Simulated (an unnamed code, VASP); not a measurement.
# CdSe in two plane-wave programs, part 2 of 2

Wanted: the spread between two codes on one cell, functional and k mesh.

VASP 6.6.1 and the unnamed code.

So far: Set-up; VASP: band structure, HSE06.

## Step 3: unnamed code: band structure, HSE06

Level of this step: the unnamed code beside VASP: Kohn-Sham DFT, plane waves, HSE06 (unnamed code).

The unnamed code runs on its default PAW (the set named soft_2) files.

The same cell, functional, mesh and smearing now go to the unnamed code, which takes its cutoff from its data sets.

Contents of input.yaml:

```yaml
crystal:
  lattice:
    - [0.0, 3.0702711986, 3.0702711986]
    - [3.0702711986, 0.0, 3.0702711986]
    - [3.0702711986, 3.0702711986, 0.0]
  atoms:
    - { symbol: Cd, position: [0.0, 0.0, 0.0] }
    - { symbol: Se, position: [0.75, 0.75, 0.75] }
hamiltonian:
  xc: { exchange: pbe, correlation: pbe, exx: { coeff: 0.25, omega: 0.2 } }
  pseudopotentials: { kind: paw }
kpoints:
  mp_grid: { grid: [4, 4, 4] }
  band_path:
    path:
      - [0.0, 0.0, 0.0]
      - [0.5, 0.0, 0.5]
      - [0.5, 0.2, 0.7]
      - [0.4, 0.35, 0.75]
      - [0.15, 0.15, 0.3]
      - [0.2, 0.2, 0.2]
      - [0.55, 0.4, 0.55]
      - [0.6, 0.25, 0.65]
      - [0.5, 0.25, 0.75]
      - [0.5, 0.5, 0.5]
      - [0.375, 0.375, 0.75]
      - [0.5, 0.0, 0.5]
    npoints: 1
scf:
  occupations: { method: gaussian, width: 0.02 }
  n_extra_bands: 7
output:
  forces: true
  stress: true
  eigenvalues: true
```

Run with:

```console
> dft run input.yaml --threads 4 --pin off --max-ram 9216MiB --backend cpu --events-out ev --progress --plain --runs-dir out
```

Numbers of over 12 decimals in the logs are rounded to 6 here.

Output:

```text
Warning: output.stress: scf.convergence.dr2_threshold = 1e-7 eV (the SCF's general default) is looser than the 2e-10 eV advised for a printed stress (1e-10 eV for each atom of the cell: 2). What an SCF threshold leaves in a stress goes as its square root, and in the free energy as the threshold itself, and one threshold admits the most on a small cell: [figures from the program's tests cut] Set scf.convergence.dr2_threshold to 2e-10 eV or tighter. The threshold is an SCF's pass mark: one that does not reach it within its budget of iterations ends unconverged, or closes short of it on a stop that the run arms, and scf.convergence.dr2_threshold's page says what that costs each kind of run
Warning: output.stress: scf.exx.energy_threshold = 1e-6 eV is looser than the 2e-8 eV advised for a stress under a hybrid functional (1e-8 eV for each atom of the cell: 2). Every SCF of the exchange loop can meet its threshold on dr2 while the loop round them stops early: no threshold on dr2 bounds what that leaves in the stress. Set scf.exx.energy_threshold to 2e-8 eV or tighter. The threshold is the loop's pass mark: a loop that does not reach it within its budget of cycles ends unconverged, and scf.exx.energy_threshold's page has the law
scf.n_extra_bands = 7 over 18 filled bands (N_el = 36.0): the run solves 25 bands
Engine: dft, aarch64-unknown-linux-gnu
Pseudopotentials: kind: paw
Pseudopotential: Cd, paw, valence charge 20, recommended cutoff 420 eV (normal), Cd.paw
Pseudopotential: Se, paw, valence charge 16, recommended cutoff 420 eV (normal), Se.paw
Functional definition: unnamed
  parameter a_1 = 0.25
  parameter omega_1 = 0.2/angstrom
  exchange = pbe_x + (-a_1)*pbe_x_sr(omega_1) + a_1*exact_x_sr(omega_1)
  correlation = pbe_c
Crystal: 2 atoms, lattice volume = 57.884 Å³
Basis set: ecut = 420 eV, 1139 PW (Γ), exchange–correlation on 60×60×60 points (8 copies of the dense FFT grid, shifted against one another)
Bands: 25, of which v1, the nominal top of the filled ones, is band 18 counted from 1 (17 counted from 0)
Symmetry: 24 space group operations
Space group: F-43m (ITA 216), of the structure as read, at distance tolerance 3.9e-5 Å
k-points: 8 of 64 (time reversal used)
Non-local potential: Cd, projectors of the file, l = 0: 3, l = 1: 2, l = 2: 2, l = 3: 1
Non-local potential: Se, projectors of the file, l = 0: 2, l = 1: 2, l = 2: 3, l = 3: 1
PAW form: soft (Blöchl's): semilocal exchange-correlation on the pseudo side does not see the compensation charge
PAW frozen core: Cd, regenerated for the run's functional, and the local potential with it (the file was generated under x = pbe(κ = 0.804, μ = 0.219515), c = pbe(β = 0.066725))
PAW frozen core: Se, regenerated for the run's functional, and the local potential with it (the file was generated under x = pbe(κ = 0.804, μ = 0.219515), c = pbe(β = 0.066725))
PAW one-centre angular grid: Cd, 590 points (default); XC on 64 Gauss nodes
PAW one-centre angular grid: Se, 590 points (default); XC on 64 Gauss nodes
Initial density: superposition of atomic densities (neutral atoms: chi_scale 0, normalization atom), corrected by the library's trained network
Initial wavefunctions: pseudopotential atomic-orbital guess
Functional: x = pbe(κ = 0.804, μ = 0.219515), c = pbe(β = 0.066725), warm-up for x = pbe(κ = 0.804, μ = 0.219515) + 0.25 (exact − pbe) at short range (hse, ω = 0.2 Å⁻¹), c = pbe(β = 0.066725)
SCF iter   1: F=—  HF=-13724.742390 eV  |F-HF|=—  |Δ(HF+E_count)|=         —  Δρ=8.39e-4  dr2=3.00e-4  ethr=1.77e-3  ⟨swp⟩=11.4  Hψ=896  notcnv=0
preconditioner: auto → none  [insulator: Δε(μ)=0.534 eV  Ē_g=14.349 eV  σ=0.020 eV  W_gap=1.00  n_scr=14 (ndim 8)  ℏωp=20.7 eV  f_vac=0.215  D(μ)=0.00/eV (n_scr^D=0)]
iter 2 solved again at ethr=4.24e-8 eV; its pass at ethr=8.33e-7 eV (dr2=1.53e-5 eV) is discarded
SCF iter   2: F=-13724.742500 eV  HF=-13724.742461 eV  |F-HF|=3.95e-5  |Δ(HF+E_count)|=   7.09e-5  Δρ=2.01e-4  dr2=1.53e-5  ethr=4.24e-8  ⟨swp⟩=2.5  Hψ=1035  notcnv=0  defer=5
SCF 1 stopped early in 2 iterations: F = -13724.742500 eV  dr2 = 1.53e-5
  greatest PAW one-centre occupation: 1.000 electrons in one spin orbital (limit 2), on the Cd atom at site 0 (counted from 0), in its partial waves of l = 0
Initial density: handed on by an earlier stage of this run
Initial wavefunctions: those handed on with the density
Functional: x = pbe(κ = 0.804, μ = 0.219515) + 0.25 (exact − pbe) at short range (hse, ω = 0.2 Å⁻¹), c = pbe(β = 0.066725)
Exchange kernel: α = 0.2500, screened, ω = 0.2000 Å⁻¹, Wigner–Seitz truncation, v(0) = 1115.2062 eV·Å³, q-mesh 4×4×4, nearest image of the exchange supercell L = 17.37 Å, pair-density grid 18×18×18, without the augmentation charges, whose exchange is taken in its separable form by FFT convolution over the k-point mesh (sized by the pseudopotential files, 24×24×24 at the most), smooth part of the exact exchange by density-matrix convolution
Frozen-core exchange: fock
SCF iter   1: F=—  HF=-13730.106955 eV  |F-HF|=—  |Δ(HF+E_count)|=         —  Δρ=6.31e-3  dr2=1.89e-2  ethr=4.24e-7  ⟨swp⟩=8.5  Hψ=939  notcnv=0
preconditioner: auto → none  [insulator: Δε(μ)=1.466 eV  Ē_g=16.402 eV  σ=0.020 eV  W_gap=1.00  n_scr=14 (ndim 8)  ℏωp=20.7 eV  f_vac=0.215  D(μ)=0.00/eV (n_scr^D=0)]
SCF iter   2: F=—  HF=-13730.097971 eV  |F-HF|=—  |Δ(HF+E_count)|=   8.98e-3  Δρ=2.39e-3  dr2=1.94e-3  ethr=4.24e-7  ⟨swp⟩=4.1  Hψ=671  notcnv=0
SCF iter   3: F=—  HF=-13730.106237 eV  |F-HF|=—  |Δ(HF+E_count)|=   8.27e-3  Δρ=1.55e-3  dr2=8.23e-4  ethr=4.24e-7  ⟨swp⟩=4.2  Hψ=657  notcnv=0
SCF iter   4: F=—  HF=-13730.106106 eV  |F-HF|=—  |Δ(HF+E_count)|=   1.31e-4  Δρ=5.25e-4  dr2=1.06e-4  ethr=4.24e-7  ⟨swp⟩=3.0  Hψ=463  notcnv=0
SCF iter   5: F=—  HF=-13730.106102 eV  |F-HF|=—  |Δ(HF+E_count)|=   3.91e-6  Δρ=3.03e-5  dr2=2.01e-5  ethr=2.06e-7  ⟨swp⟩=2.0  Hψ=344  notcnv=0
SCF iter   6: F=—  HF=-13730.106241 eV  |F-HF|=—  |Δ(HF+E_count)|=   1.38e-4  Δρ=1.37e-4  dr2=1.03e-5  ethr=2.00e-9  ⟨swp⟩=4.5  Hψ=679  notcnv=0  defer=2
SCF iter   7: F=-13730.106237 eV  HF=-13730.106237 eV  |F-HF|=1.27e-7  |Δ(HF+E_count)|=   3.44e-6  Δρ=1.74e-5  dr2=6.70e-7  ethr=2.00e-9  ⟨swp⟩=4.1  Hψ=501  notcnv=0
SCF 2 stopped early in 7 iterations: F = -13730.106237 eV  dr2 = 6.70e-7
  greatest PAW one-centre occupation: 1.001 electrons in one spin orbital (limit 2), on the Cd atom at site 0 (counted from 0), in its partial waves of l = 1
hybrid outer 1: dexx = +9.528e-3 eV, tail = 6.03e-5 eV
Exchange kernel: α = 0.2500, screened, ω = 0.2000 Å⁻¹, Wigner–Seitz truncation, v(0) = 1115.2062 eV·Å³, q-mesh 4×4×4, nearest image of the exchange supercell L = 17.37 Å, pair-density grid 18×18×18, without the augmentation charges, whose exchange is taken in its separable form by FFT convolution over the k-point mesh (sized by the pseudopotential files, 24×24×24 at the most), smooth part of the exact exchange by density-matrix convolution
Frozen-core exchange: fock
SCF iter   1: F=—  HF=-13730.106460 eV  |F-HF|=—  |Δ(HF+E_count)|=         —  Δρ=5.02e-5  dr2=4.80e-7  ethr=8.38e-7  ⟨swp⟩=6.0  Hψ=438  notcnv=0
preconditioner: auto → none  [insulator: Δε(μ)=1.510 eV  Ē_g=16.336 eV  σ=0.020 eV  W_gap=1.00  n_scr=14 (ndim 8)  ℏωp=20.7 eV  f_vac=0.216  D(μ)=0.00/eV (n_scr^D=0)]
SCF iter   2: F=—  HF=-13730.106460 eV  |F-HF|=—  |Δ(HF+E_count)|=   2.09e-7  Δρ=1.40e-5  dr2=5.96e-8  ethr=1.23e-9  ⟨swp⟩=4.0  Hψ=564  notcnv=0
SCF iter   3: F=—  HF=-13730.106460 eV  |F-HF|=—  |Δ(HF+E_count)|=   2.08e-7  Δρ=2.41e-6  dr2=1.82e-9  ethr=7.57e-11  ⟨swp⟩=4.6  Hψ=536  notcnv=0  defer=3
SCF iter   4: F=-13730.106460 eV  HF=-13730.106460 eV  |F-HF|=3.35e-10  |Δ(HF+E_count)|=   9.22e-9  Δρ=6.18e-7  dr2=1.39e-10  ethr=4.72e-12  ⟨swp⟩=4.4  Hψ=507  notcnv=0  defer=1
SCF 3 converged in 4 iterations: F = -13730.106460 eV  dr2 = 1.39e-10
  Residual-converged pass: ⟨swp⟩=2.0  Hψ=260  notcnv=0  max |occ|·‖R‖ = 2.3e-6 eV (tolerance 2.4e-6 eV)  dr2=1.39e-10  dr2_onsite=6.09e-10  max |Δocc| = 0.0e0
hybrid outer 2: dexx = +3.815e-7 eV, tail = 2.83e-8 eV, Δε = 2.82e-3 eV (about 9.59e-5 eV left of the loop's levels)
NSCF: frozen V_eff on 12 k-points
hybrid SCF converged: 2 outer / 11 inner (+2 warm-up), last move |dexx| = 3.82e-7 eV, tail = 2.83e-8 eV
Stability not checked: this state was not tested for a lower state beside it, because the functional holds exact exchange (a hybrid, or Hartree-Fock), whose exchange loop this test does not read (fock_operator; see scf.lower_state_search)
Free energy (F): -13730.106460 eV
Frozen-core exchange: fock
Harris-Foulkes:  -13730.106460 eV  (|F-HF|=3.35e-10)
Internal energy: -13730.106460 eV  (E = F + TS)
E sigma→0 (E₀):  -13730.106460 eV
Fermi energy:    7.253111 eV
--- Per-component energies (eV) ---
  E_band       = -1007.083480
  E_kinetic    = 623.720074
  E_local      = -6446.810353  (includes V_loc(G=0)·N_el)
  E_nonlocal   = -561.993003
  E_hartree    = 3065.066309
  E_xc         = -224.210157
  E_vxc        = -253.510989  (∫ρ·V_xc dr)
  E_exx        = -157.154820  (= α·E_x^exact, valence–valence)
  E_paw        = -5898.764332  (= ΣΔE_a)
  E_vpaw       = -184.312821  (= ΣTr[D̂ρ^β])
  E_aug_tail   = -0.000613  (compensation charges beyond the density's cutoff)
  E_ewald      = -4128.286353
  E_core_change = -1.673213  (= ΣΔE_core)
  E_smearing   = -0.000000  (= −TS)
  E_closure    = 0.000000  (closes the sum)
  Σ components = -13730.106460   (vs F -13730.106460, Δ=-1.82e-12)
--- Forces (eV/Å), atoms counted from 1 ---
  atom   1  Cd    -0.00000000     0.00000000    -0.00000000
  atom   2  Se     0.00000000    -0.00000000     0.00000000
  max |Σ_I F_I| component: 8.33e-17 eV/Å
--- Stress (GPa, compression-positive) ---
        0.232283      -0.000000      -0.000000
       -0.000000       0.232283       0.000000
       -0.000000       0.000000       0.232283
  P = ⅓ Tr σ = 0.2323 GPa (2.323 kbar)
--- Band table (eV; the first three rows and the last of 8) ---
  k-point 0: bands = [... 14 lower, -2.2694, 6.4977, 6.4977, 6.4977, 8.0082, 13.4836, 13.4836, 13.4836, ... 3 higher]
  k-point 1: bands = [... 14 lower, -2.2679, 3.8016, 6.0930, 6.0930, 9.7238, 13.4531, 14.0126, 14.0126, ... 3 higher]
  k-point 2: bands = [... 14 lower, -1.9517, 1.9969, 5.7396, 5.7396, 9.8534, 13.9710, 13.9710, 14.9171, ... 3 higher]
  k-point 7: bands = [... 14 lower, -1.7557, 2.4315, 4.1990, 4.2875, 12.6023, 12.6190, 14.0278, 15.0489, ... 3 higher]
```

It took 19 s on 4 threads of Arm Neoverse V2, shared host; peak memory 0.85 GiB; 68 s of CPU time.

In the SCF lines HF is the Harris–Foulkes energy and dr2 the Hartree energy of the density residual, in eV; the loop may stop once dr2 is under the threshold and the program's other checks hold. Hψ counts applications of the Hamiltonian.

## Step 4: Side by side

Known differences besides the PAW data sets themselves: exact exchange at q = 0 is treated differently, which shows on coarse meshes; VASP keeps PBE cores, the unnamed code makes them for the functional; the data sets hold 36 valence electrons in the unnamed code (default PAW (the set named soft_2) files) and 18 in VASP; the cutoff is 420 eV in the unnamed code and 400 eV in VASP; VASP takes a coarser grid for exact exchange (PRECFOCK = Fast). Total energies have different zeros and are not compared.

The two programs side by side:

```
                     quantity  unnamed  VASP  difference
gap over the path points (eV)   1.510  1.512      -0.001
```

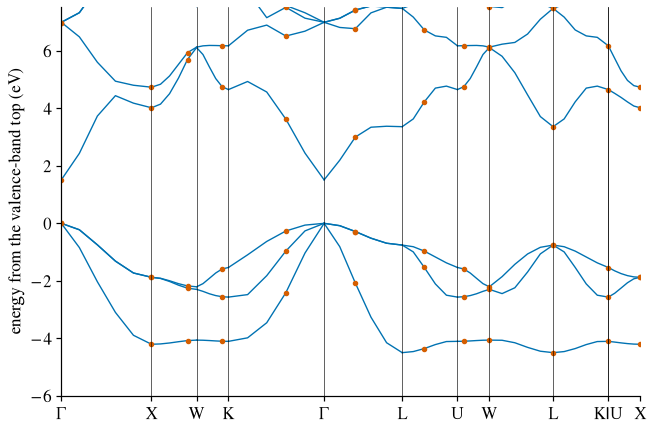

Bands from VASP (lines) and levels from the unnamed code (dots). Dots without a line are higher empty bands that the VASP plot leaves out.

Levels at points of the path, from each program's valence-band top (eV; 4 filled, then empty):

```
k (reciprocal lattice)                                  unnamed                                     VASP
     0.000 0.000 0.000      -8.77 0.00 0.00 0.00 1.51 6.99 6.99      -8.72 0.00 0.00 0.00 1.51 6.99 6.99
     0.500 0.000 0.500  -8.36 -4.21 -1.88 -1.88 4.01 4.73 10.18  -8.32 -4.21 -1.88 -1.88 4.02 4.74 10.21
     0.500 0.200 0.700   -8.26 -4.08 -2.26 -2.18 5.69 5.93 8.04   -8.22 -4.08 -2.26 -2.18 5.70 5.94 8.05
     0.400 0.350 0.750   -8.29 -4.11 -2.56 -1.59 4.75 6.17 9.04   -8.25 -4.10 -2.55 -1.59 4.75 6.18 9.05
     0.150 0.150 0.300   -8.75 -2.41 -0.97 -0.27 3.62 6.50 7.51   -8.71 -2.41 -0.96 -0.27 3.62 6.51 7.51
     0.200 0.200 0.200   -8.77 -2.08 -0.29 -0.29 3.00 6.75 7.41   -8.72 -2.08 -0.29 -0.29 3.00 6.77 7.42
     0.550 0.400 0.550   -8.40 -4.36 -1.54 -0.97 4.22 6.71 8.00   -8.36 -4.36 -1.53 -0.97 4.23 6.73 8.01
     0.600 0.250 0.650   -8.29 -4.11 -2.56 -1.59 4.75 6.17 9.04   -8.25 -4.10 -2.55 -1.59 4.75 6.18 9.05
     0.500 0.250 0.750   -8.25 -4.07 -2.30 -2.21 6.11 6.12 7.53   -8.21 -4.06 -2.30 -2.21 6.11 6.13 7.54
     0.500 0.500 0.500   -8.45 -4.50 -0.76 -0.76 3.36 7.47 7.47   -8.41 -4.50 -0.76 -0.76 3.36 7.48 7.48
```

Among the levels compared (up to four filled and three empty ones at each point), filled levels agree within 46 meV and empty ones within 32 meV.

## Step 5: Results

```json
{
  "difference in gap over the path points (band structure, HSE06)": "-0.0013 eV"
}
```

**Reading.** The difference in gap over the path points is -0.0013 eV (band structure, HSE06), within the 0.08 eV picked in this series as the mark of a large difference. How closely two codes agree says nothing of how well the functional describes the real material.

[Lines on the potential files, build, host, timing and source positions are cut from VASP's logs without a mark.]

[Logs are printed without paths, hosts, clocks, repeated set-up lines and the standing remarks that a program may print on its own settings, such as how far it seeks lower states.]

[Hosts, paths, dates, database ids (printed as entryN), source tags and the programs' standing remarks are cut or masked in the printed files.]
